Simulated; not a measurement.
# YAlSi: X-ray emission and the states behind it

YAlSi, orthorhombic, space group Cmcm (No. 63), a = 3.995 Å, b = 10.298 Å and c = 5.708 Å. Calculated with the LDA functional (a plane-wave cutoff of 420 eV and 10 × 10 × 8 k-points); the density of states was taken on 16 × 16 × 10 k-points. Each emission line was made from the density of states around the emitting atom, broadened by 0.8 eV (Gaussian, full width), by the core hole's lifetime and by 0.08 eV more for each eV of depth, for the lifetime of the hole that is left in the band, without transition matrix elements; energies count from the Fermi level, not from the core level.

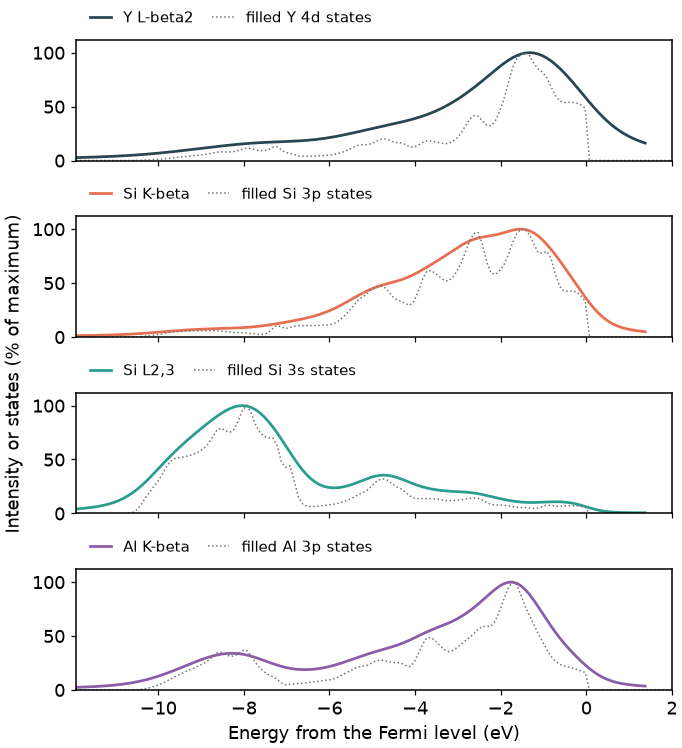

Maxima of at least 15 % of a line's height: Y L-beta2 at −1.3 eV; Si K-beta at −1.6 eV; Si L2,3 at −8.1 eV (100 %) and −4.8 eV (35 %); Al K-beta at −8.3 eV (34 %) and −1.8 eV (100 %). Each line shows only some of the states around its own atom: Y L-beta2 the d states of Y; Si K-beta the p states of Si; Si L2,3 the s and d states of Si (this run's projection holds Si 3s alone); Al K-beta the p states of Al.

The run (SCF, bands and DOS, LDA, YAlSi, 6 atoms, k-mesh 10×10×8, cutoff 420 eV, dense mesh 16×16×10) took 11 s on 8 threads of Arm Neoverse V2, shared host.
